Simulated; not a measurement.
```
Hg Pt
1.0
     3.01210    0.00000    0.00000
     0.00000    3.01210    0.00000
     0.00000    0.00000    3.73630
Hg Pt
1 1
Direct
  0.00000 0.00000 0.00000
  0.50000 0.50000 0.50000
```

Space group P4/mmm; computed pressure about −2 GPa in this cell.

Theory: DFT LDA, scalar-relativistic, plane waves, PAW.

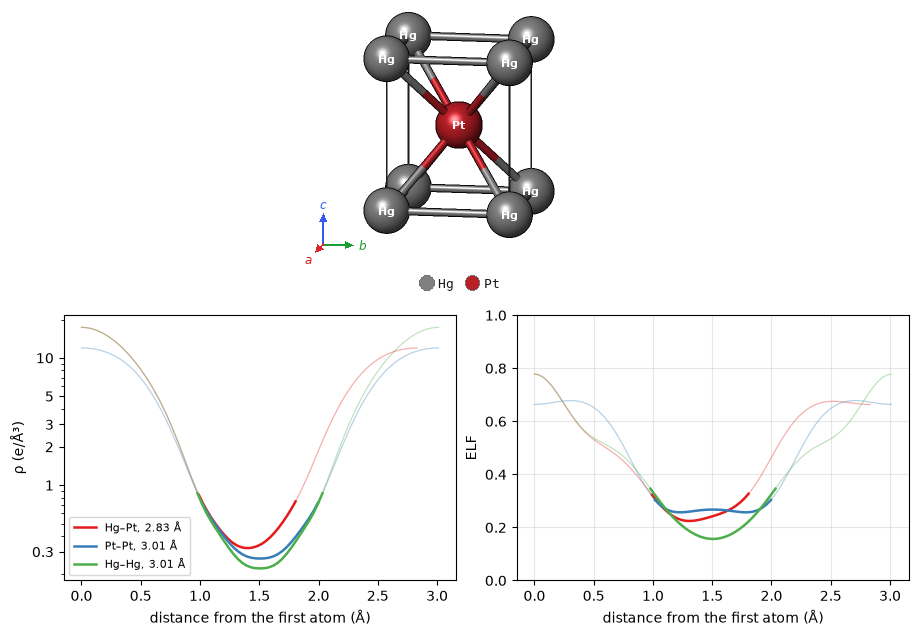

HgPt. Valence electron density and ELF along straight lines between neighbouring atoms. Thin, pale parts lie inside the atomic spheres. The structure is drawn too.

Core electrons are frozen (PAW), and the valence fields are smoothed inside the atomic spheres.

Compare the contacts.

Answer. Hg–Pt (2.83 Å): the density is about 0.32 e/Å³ at the midpoint; the ELF is about 0.25 at the midpoint (no shared electron pair shows on this line).
Pt–Pt (3.01 Å): ρ is about 0.27 e/Å³ halfway; the ELF is about 0.25 at the midpoint (no localised pair shows between them).
Hg–Hg (3.01 Å): the density is about 0.22 e/Å³ at the midpoint; the ELF is about 0.15 at the midpoint: no localised pair shows between them.

The LDA single point behind this (2 atoms in its input) needed 12 s (wall time) on one thread of Arm Neoverse V2, with a peak memory of 0.44 GiB. The command was `dft run input.yaml --threads 1 --pin off --max-ram 2048MiB --backend cpu --events-out ev --progress --plain --runs-dir out`. The host was shared, so the time is rough. The program was a development build.
